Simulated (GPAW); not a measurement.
## ZnSe (Stilleite): what the settings do to the optical spectrum

How far do the settings move the optical read-outs of ZnSe (Stilleite)?

Program: GPAW 26.7.0. Level of theory: DFT, PBE, plane-wave PAW (GPAW data sets), scalar-relativistic, RPA, optical limit. Results are calculated unless marked as measured.

## (1) Starting point

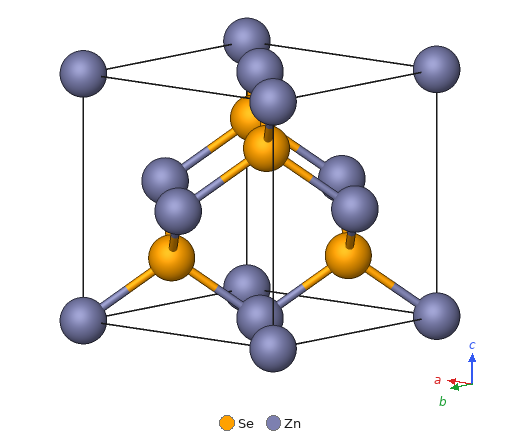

The starting structure, seen from a free direction (selenium orange, zinc blue). This picture shows the conventional cell, with its axes. Bonds to atoms that aren't drawn are left out. Some periodic images of atoms are drawn too.

## (2) Ground state

The self-consistent density comes first; it also tells whether there is a gap, which decides the occupations and the need for a Drude term.

This step: DFT, PBE, plane-wave PAW (GPAW data sets), scalar-relativistic, ground state (GPAW 26.7.0).

File gs.py:

```python
from ase import Atoms
from ase.dft.bandgap import bandgap
from gpaw import GPAW, PW, FermiDirac

atoms = Atoms(['Se', 'Zn'],
              cell=[[0.000000000000, 2.833800000000, 2.833800000000],
                    [2.833800000000, 0.000000000000, 2.833800000000],
                    [2.833800000000, 2.833800000000, 0.000000000000]],
              scaled_positions=[[0.750000000000, 0.750000000000, 0.750000000000],
                                [0.000000000000, 0.000000000000, 0.000000000000]],
              pbc=[True, True, True])
atoms.calc = GPAW(mode=PW(500), xc='PBE', kpts={'size': (7, 7, 7), 'gamma': True},
                  occupations=FermiDirac(0.05), maxiter=150, txt='gs.txt')
print('energy (eV)', atoms.get_potential_energy())
print('Fermi level (eV)', atoms.calc.get_fermi_level())
print('valence electrons', atoms.calc.get_number_of_electrons())
print('gap (eV)', bandgap(atoms.calc, output=None)[0])
print('direct gap (eV)', bandgap(atoms.calc, direct=True, output=None)[0])
atoms.calc.write('gs.gpw')
```

Launch:

```console
$ OMP_NUM_THREADS=1 python gs.py
```

Numbers of over 12 decimals in the logs are rounded to 6 here.

Log:

```text
__  _  _
 | _ |_)|_||  |
 |__||  | ||/\| - 26.7.0

Versions:
  Python: 3.12.14
  ASE:    3.29.0
  Numpy:  2.5.5
  Scipy:  1.18.1
  Libxc:  7.0.0

Input parameters:
  mode=PW(ecut=500.0),
  kpts=MonkhorstPack(size=(7, 7, 7), gamma=True),
  maxiter=150,
  occupations=Occupations(name='fermi-dirac', width=0.05, fixmagmom=False),
  xc=XC(name='PBE')

Diagonalizing LCAO Hamiltonian
Converting LCAO to pw mode

[...]
|          1 |        -2.643 |     2.000 |
|          2 |        -2.643 |     2.000 |
[...]
|         11 |         9.684 |     0.000 |
|         12 |         9.684 |     0.000 |

Gap: 1.298 eV
Transition (v -> c):
  (s=0, k=0, n=8, [0.00, 0.00, 0.00]) -> (s=0, k=0, n=9, [0.00, 0.00, 0.00])
No difference between direct/indirect transitions

--- standard output ---
energy (eV) -6.094547
Fermi level (eV) 4.552242
valence electrons 18.0
gap (eV) 1.297981
direct gap (eV) 1.297981
[key lines of the parts left out:]
Converged in 9 steps
Free energy:      -6.094547
dipole moment: (-7.077853, -7.077853, -7.077853)  # |e|*Ang
```

Elapsed: 7.9 s, on 1 thread of Arm Neoverse V1, shared host; peak memory 0.14 GiB.

This step gave:

```
energy                 : -6.095 eV
Fermi energy           : 4.552 eV
gap on the k-mesh      : 1.298 eV
direct gap on the mesh : 1.298 eV
electrons              : 18
```

There is a gap, 1.30 eV on this mesh (points off the mesh can give less), so no carriers' term is needed.

## (3) Bands for the response

The response needs many more empty bands than the density does.

This step: DFT, PBE, plane-wave PAW (GPAW data sets), scalar-relativistic, bands at fixed density (GPAW 26.7.0).

File nscf.py:

```python
from ase.dft.bandgap import bandgap
from gpaw import GPAW, FermiDirac

calc = GPAW('gs.gpw').fixed_density(kpts={'size': (11, 11, 11), 'gamma': True}, nbands=38, convergence={'bands': 32},
                                    occupations=FermiDirac(0.001), txt='nscf.txt')
print('gap (eV)', bandgap(calc, output=None)[0])
print('direct gap (eV)', bandgap(calc, direct=True, output=None)[0])
print('top band over the Fermi level (eV)', min(calc.get_eigenvalues(kpt=k)[31] for k in range(len(calc.get_ibz_k_points()))) - calc.get_fermi_level())
calc.write('full.gpw', mode='all')
```

Launch:

```console
$ OMP_NUM_THREADS=1 python nscf.py
```

Log:

```text
Diagonalizing LCAO Hamiltonian
Converting LCAO to pw mode
convergence criteria:
- Maximum integral of absolute [eigenst]ate change: 4e-08 eV^2 / valence electron
maximum number of iterations: 150

SCF iterations
|iter     |      energy | eigst |  dens |
|iter:   1||             | +3.42 |       |
|iter:   2||             | +2.25 |       |
|iter:   3||             | +0.71 |       |
[...]
|iter:  21||             | -6.69 |       |
|iter:  22||             | -7.09 |       |
|iter:  23||             | -7.69c|       |
SCF steps: 23
  __  _  _
 | _ |_)|_||  |
 |__||  | ||/\| - 26.7.0

Versions:
  Python: 3.12.14
  ASE:    3.29.0
  Numpy:  2.5.5
  Scipy:  1.18.1
  Libxc:  7.0.0

Input parameters:
  mode=PW(ecut=500.0),
  convergence={'bands': 32},
  gpts=array([21, 21, 21]),
  kpts=MonkhorstPack(size=(11, 11, 11), gamma=True),
  maxiter=150,
  nbands=38,
  occupations=Occupations(name='fermi-dirac', width=0.001, fixmagmom=False),
  parallel={},
  xc=XC(name='PBE')

--- standard output ---
gap (eV) 1.297981
direct gap (eV) 1.297981
top band over the Fermi level (eV) 29.250074
```

It took 96 s on 1 thread; peak memory 0.19 GiB.

## (4) Dielectric function, RPA

Transitions between filled and empty bands, summed over the zone, give the optical response, so mesh, band count and broadening shape it.

The induced potential is part of this response.

This step: DFT, PBE, plane-wave PAW (GPAW data sets), scalar-relativistic, RPA, optical limit (GPAW 26.7.0).

File df.py:

```python
from gpaw.response.df import DielectricFunction

df = DielectricFunction('full.gpw', frequencies={'type': 'nonlinear', 'domega0': 0.03, 'omega2': 8},
                        ecut=50,
                        eta=0.15,
                        nbands=32,
                        txt='df.txt')
for direction in ['x']:
    df.get_dielectric_function(xc='RPA', direction=direction, filename=f'df_{direction}.csv')
```

Launch:

```console
$ OMP_NUM_THREADS=1 python df.py
```

Log:

```text
Using integrator: PointIntegrator
NonLinearFrequencyDescriptor(from 0.000 to 49.462 eV, 464 points)
Nonperiodic BCs:  [False False False]
Using integrator: PointIntegrator
NonLinearFrequencyDescriptor(from 0.000 to 49.462 eV, 464 points)
Nonperiodic BCs:  [False False False]

Calculating chi0 body with:
    Ground state adapter containing:
    Number of spins: 1
    Number of kpoints: 1331
    Number of irreducible kpoints: 56
    Number of completely occupied states: 9
    Number of partially occupied states: 9

    Linear response parametrization:
    q_c: [0.0, 0.0, 0.0]
[...]
Calculating chi0 optical extensions with:
    Ground state adapter containing:
    Number of spins: 1
    Number of kpoints: 1331
    Number of irreducible kpoints: 56
    Number of completely occupied states: 9
    Number of partially occupied states: 9

    Linear response parametrization:
    Number of frequency points: 464
    Planewave cutoff: 50.0
    Number of bands: 32
    Number of planewaves: 27
    Broadening (eta): 0.15
Integrating chi0 head and wings.

Symmetries of q_c:
    Direct symmetries (Uq -> q): 24
    Indirect symmetries (TUq -> q): 24
In total 48 allowed symmetries.

56 groups of equivalent kpoints. 95.792637% reduction.

Integral kind: spectral function wings
```

Elapsed: 8.8 s, on 1 thread; peak memory 0.23 GiB.

Numbers from this step:

| Quantity | Value |
| --- | --- |
| electronic dielectric constant ε∞, mean over x, y and z (by symmetry where fewer were run) | 6.984 |

The Im ε, E ∥ x has structure finer than the step of the table below, so its rows give means over 1 eV, whole bins alone (the curve runs from 0 to 14.0 eV). Peaks (eV: height): 3.4: 7.03, 4.0: 7.99, 5.4: 11.0, 7.6: 6.22.

Sum at mesh points, not converged in k; values under the direct gap are tails of Lorentzian lines. Im ε, E ∥ x against photon energy; means over each step:

```
photon energy (eV)  Im ε, E ∥ x
                 1        0.523
                 2         1.41
                 3         3.71
                 4         5.99
                 5         7.81
                 6         8.45
                 7         5.20
                 8         4.64
                 9         2.86
                10         2.13
                11         1.58
                12         1.34
                13        0.955
```

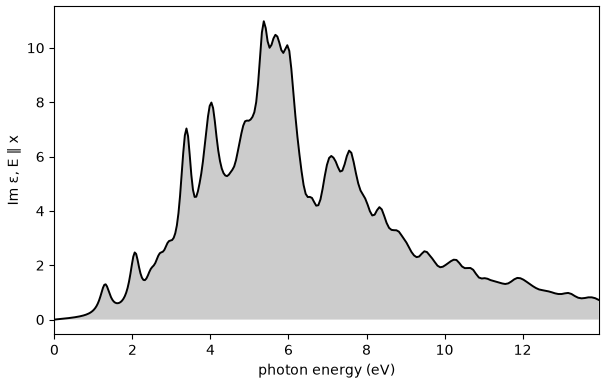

Im ε, E ∥ x against photon energy.

## (5) Scissors of 0.4 eV

The gap is opened by hand; the transitions move up and the static response falls.

Edit df.py of step 4 so:

```diff
@@ -6,2 +6,3 @@
                         nbands=32,
+                        eshift=0.4,
                         txt='df.txt')
```

Launch:

```console
$ OMP_NUM_THREADS=1 python df.py
```

Log:

```text
Using integrator: PointIntegrator
NonLinearFrequencyDescriptor(from 0.000 to 49.462 eV, 464 points)
Nonperiodic BCs:  [False False False]
Using integrator: PointIntegrator
NonLinearFrequencyDescriptor(from 0.000 to 49.462 eV, 464 points)
Nonperiodic BCs:  [False False False]

Calculating chi0 body with:
    Ground state adapter containing:
    Number of spins: 1
    Number of kpoints: 1331
    Number of irreducible kpoints: 56
    Number of completely occupied states: 9
    Number of partially occupied states: 9

    Linear response parametrization:
    q_c: [0.0, 0.0, 0.0]
[...]
Calculating chi0 optical extensions with:
    Ground state adapter containing:
    Number of spins: 1
    Number of kpoints: 1331
    Number of irreducible kpoints: 56
    Number of completely occupied states: 9
    Number of partially occupied states: 9

    Linear response parametrization:
    Number of frequency points: 464
    Planewave cutoff: 50.0
    Number of bands: 32
    Number of planewaves: 27
    Broadening (eta): 0.15
Integrating chi0 head and wings.

Symmetries of q_c:
    Direct symmetries (Uq -> q): 24
    Indirect symmetries (TUq -> q): 24
In total 48 allowed symmetries.

56 groups of equivalent kpoints. 95.792637% reduction.

Integral kind: spectral function wings
```

Run time: 8.6 s. Hardware: 1 thread; peak memory 0.23 GiB.

Numbers from this step:

```
electronic dielectric constant ε∞, mean over x, y and z (by symmetry where fewer were run) : 6.495
main peak of Im epsilon, first axis                                                        : 5.773 eV
```

The Im ε has structure finer than the step of the table below, so its rows give means over 0.5 eV, whole bins alone (the curve runs from 0 to 14.0 eV). Peaks (eV: height): base run 3.38: 7.03, 4.02: 7.99, 5.37: 11.0, 7.55: 6.22; scissors of 0.4 eV 3.76: 6.95, 4.42: 7.99, 5.77: 11.0, 7.97: 6.26.

The runs together. Table of Im ε by photon energy; means over each step:

```
photon energy (eV)  base run  scissors of 0.4 eV
               0.5    0.0852              0.0484
               1.0     0.459               0.134
               1.5     0.851               0.690
               2.0      1.68               0.785
               2.5      1.92                1.82
               3.0      3.16                2.14
               3.5      5.57                3.87
               4.0      6.86                5.53
               4.5      5.61                6.82
               5.0      7.51                5.89
               5.5      10.3                8.18
               6.0      9.15                10.3
               6.5      4.81                8.34
               7.0      5.39                4.52
               7.5      5.76                5.63
               8.0      4.36                5.67
               8.5      3.67                4.19
               9.0      2.85                3.52
               9.5      2.36                2.68
              10.0      2.04                2.32
              10.5      1.98                2.08
              11.0      1.54                1.90
              11.5      1.36                1.49
              12.0      1.43                1.39
              12.5      1.10                1.39
              13.0     0.961                1.06
              13.5     0.825               0.949
```

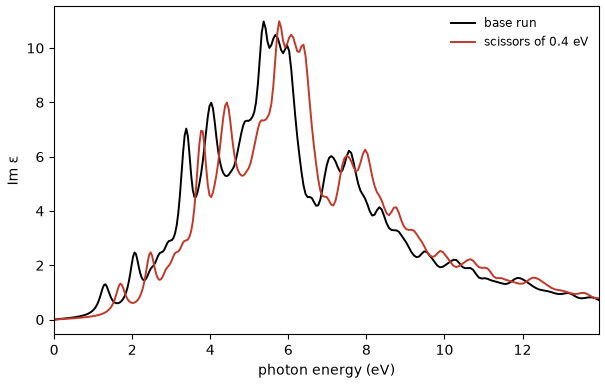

Im ε, plotted against photon energy.

ε∞ goes from 6.98 to 6.50, at about the same cost with the bands' step included (this step alone took 8.6 s, against 8.8 s).

## (6) Scissors of 0.8 eV

Edit df.py of step 5 so:

```diff
@@ -6,3 +6,3 @@
                         nbands=32,
-                        eshift=0.4,
+                        eshift=0.8,
                         txt='df.txt')
```

Launch:

```console
$ OMP_NUM_THREADS=1 python df.py
```

Log:

```text
Using integrator: PointIntegrator
NonLinearFrequencyDescriptor(from 0.000 to 49.462 eV, 464 points)
Nonperiodic BCs:  [False False False]
Using integrator: PointIntegrator
NonLinearFrequencyDescriptor(from 0.000 to 49.462 eV, 464 points)
Nonperiodic BCs:  [False False False]

Calculating chi0 body with:
    Ground state adapter containing:
    Number of spins: 1
    Number of kpoints: 1331
    Number of irreducible kpoints: 56
    Number of completely occupied states: 9
    Number of partially occupied states: 9

    Linear response parametrization:
    q_c: [0.0, 0.0, 0.0]
[...]
Calculating chi0 optical extensions with:
    Ground state adapter containing:
    Number of spins: 1
    Number of kpoints: 1331
    Number of irreducible kpoints: 56
    Number of completely occupied states: 9
    Number of partially occupied states: 9

    Linear response parametrization:
    Number of frequency points: 464
    Planewave cutoff: 50.0
    Number of bands: 32
    Number of planewaves: 27
    Broadening (eta): 0.15
Integrating chi0 head and wings.

Symmetries of q_c:
    Direct symmetries (Uq -> q): 24
    Indirect symmetries (TUq -> q): 24
In total 48 allowed symmetries.

56 groups of equivalent kpoints. 95.792637% reduction.

Integral kind: spectral function wings
```

Run time: 8.9 s. Hardware: 1 thread; peak memory 0.23 GiB.

Read-outs, printed or worked out from the files:

* electronic dielectric constant ε∞, mean over x, y and z (by symmetry where fewer were run): 6.097
* main peak of Im epsilon, first axis: 6.176 eV

The Im ε has structure finer than the step of the table below, so its rows give means over 1 eV, whole bins alone (the curve runs from 0 to 14.0 eV). Peaks (eV: height): base run 3.4: 7.03, 4.0: 7.99, 5.4: 11.0, 7.6: 6.22; scissors of 0.8 eV 4.2: 6.99, 4.8: 7.95, 6.2: 11.0, 8.4: 6.23.

The runs together. Table of Im ε by photon energy; means over each step:

```
photon energy (eV)  base run  scissors of 0.8 eV
                 1     0.523              0.0825
                 2      1.41               0.652
                 3      3.71                1.73
                 4      5.99                4.25
                 5      7.81                6.19
                 6      8.45                8.75
                 7      5.20                7.32
                 8      4.64                5.54
                 9      2.86                4.16
                10      2.13                2.69
                11      1.58                2.05
                12      1.34                1.49
                13     0.955                1.30
```

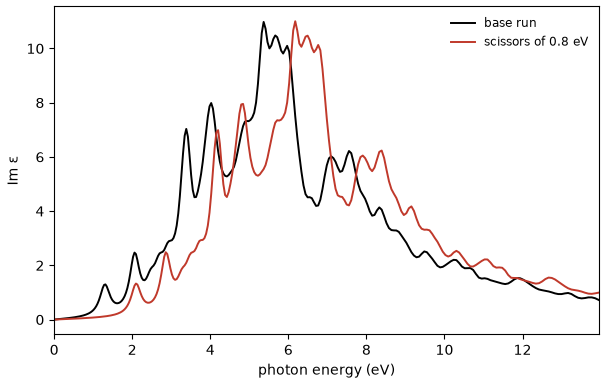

Im ε against photon energy.

ε∞ goes from 6.98 to 6.10, at about the same cost with the bands' step included (this step alone took 8.9 s, against 8.8 s).

## (7) Scissors of 1.2 eV

Edit df.py of step 6 so:

```diff
@@ -6,3 +6,3 @@
                         nbands=32,
-                        eshift=0.8,
+                        eshift=1.2,
                         txt='df.txt')
```

Launch:

```console
$ OMP_NUM_THREADS=1 python df.py
```

Log:

```text
Using integrator: PointIntegrator
NonLinearFrequencyDescriptor(from 0.000 to 49.462 eV, 464 points)
Nonperiodic BCs:  [False False False]
Using integrator: PointIntegrator
NonLinearFrequencyDescriptor(from 0.000 to 49.462 eV, 464 points)
Nonperiodic BCs:  [False False False]

Calculating chi0 body with:
    Ground state adapter containing:
    Number of spins: 1
    Number of kpoints: 1331
    Number of irreducible kpoints: 56
    Number of completely occupied states: 9
    Number of partially occupied states: 9

    Linear response parametrization:
    q_c: [0.0, 0.0, 0.0]
[...]
Calculating chi0 optical extensions with:
    Ground state adapter containing:
    Number of spins: 1
    Number of kpoints: 1331
    Number of irreducible kpoints: 56
    Number of completely occupied states: 9
    Number of partially occupied states: 9

    Linear response parametrization:
    Number of frequency points: 464
    Planewave cutoff: 50.0
    Number of bands: 32
    Number of planewaves: 27
    Broadening (eta): 0.15
Integrating chi0 head and wings.

Symmetries of q_c:
    Direct symmetries (Uq -> q): 24
    Indirect symmetries (TUq -> q): 24
In total 48 allowed symmetries.

56 groups of equivalent kpoints. 95.792637% reduction.

Integral kind: spectral function wings
```

The job ended after 8.7 s (1 thread; peak memory 0.23 GiB).

Read-outs, printed or worked out from the files:

```
electronic dielectric constant ε∞, mean over x, y and z (by symmetry where fewer were run) : 5.765
main peak of Im epsilon, first axis                                                        : 6.573 eV
```

The Im ε has structure finer than the step of the table below, so its rows give means over 1 eV, whole bins alone (the curve runs from 0 to 14.0 eV). Peaks (eV: height): base run 3.4: 7.03, 4.0: 7.99, 5.4: 11.0, 7.6: 6.22; scissors of 1.2 eV 4.6: 6.95, 5.2: 8.01, 6.5: 10.9, 8.8: 6.28.

The runs together. Im ε against photon energy; means over each step:

```
photon energy (eV)  base run  scissors of 1.2 eV
                 1     0.523              0.0549
                 2      1.41               0.372
                 3      3.71                1.30
                 4      5.99                2.77
                 5      7.81                6.24
                 6      8.45                6.80
                 7      5.20                9.61
                 8      4.64                5.10
                 9      2.86                5.03
                10      2.13                3.22
                11      1.58                2.23
                12      1.34                1.75
                13     0.955                1.41
```

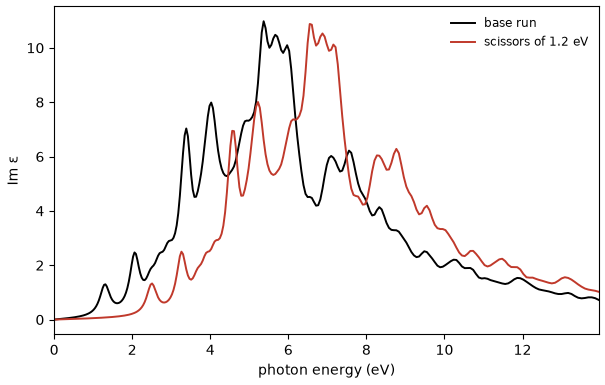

Im ε, plotted against photon energy.

ε∞ goes from 6.98 to 5.76, at about the same cost with the bands' step included (this step alone took 8.7 s, against 8.8 s).

(Continued in part 2 of 2.)

[Machine, clock and banner lines and Python warnings are left out of the logs.]

[Logs are printed without paths, hosts, clocks, repeated set-up lines and the standing remarks that a program may print on its own settings, such as how far it seeks lower states.]

[Hosts, paths, dates, database ids (printed as entryN), source tags and the programs' standing remarks are cut or masked in the printed files.]
